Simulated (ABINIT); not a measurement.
# Band structure of Li₂HfN₂

Li₂HfN₂ in the trigonal space group P3̄m1, a = 3.237 Å and c = 5.424 Å. The plot shows bands taken from a PBEsol calculation by ABINIT (a plane-wave cutoff of 980 eV). Dots are the computed points. Zero is the top of the valence band.

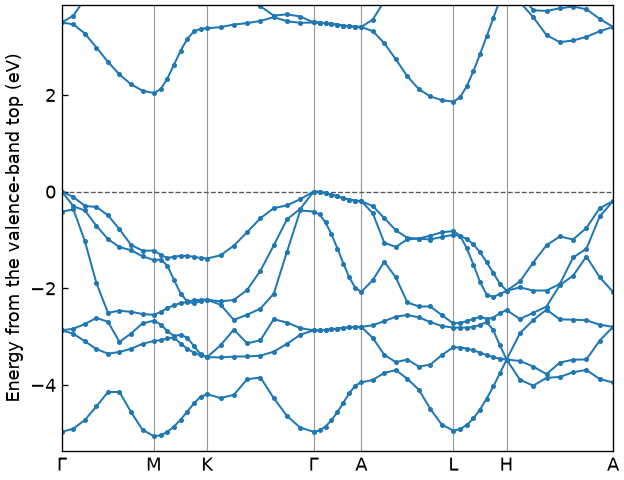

Along this path the valence-band top lies at Γ and the conduction-band bottom at L. That makes an indirect gap of 1.86 eV. Vertical transitions start at 2.68 eV, at L. The uppermost set of filled bands, six in number, spans 5.1 eV on these lines. PBEsol as a rule gives too small a gap, so the measured one is probably larger. The run leaves out spin–orbit coupling, which for Hf splits and shifts bands noticeably. Whether Li₂HfN₂ takes this structure at room conditions isn't tested here.

| point | highest filled (eV) | lowest empty (eV) | difference (eV) |
| --- | --- | --- | --- |
| Γ | 0.00 | 3.50 | 3.50 |
| M | −1.22 | 2.04 | 3.26 |
| K | −1.39 | 3.38 | 4.76 |
| A | −0.20 | 3.41 | 3.60 |
| L | −0.82 | 1.86 | 2.68 |
| H | −2.05 | 4.18 | 6.23 |

Some of these levels lie outside the frame of the plot.

Wall times in the study that this comes from, which may hold more runs than are used here (ABINIT, PBEsol, Li2HfN2, 5 atoms, cutoff 36 Ha), all on 4 MPI ranks of Arm Neoverse V2, shared host:

| run | k-mesh | wall time |
| --- | --- | --- |
| SCF | 6×6×4 | 17 s |
| bands | – | 23 s |

Each time is that of one step. Some steps read the files of earlier runs, which need not all be listed here.
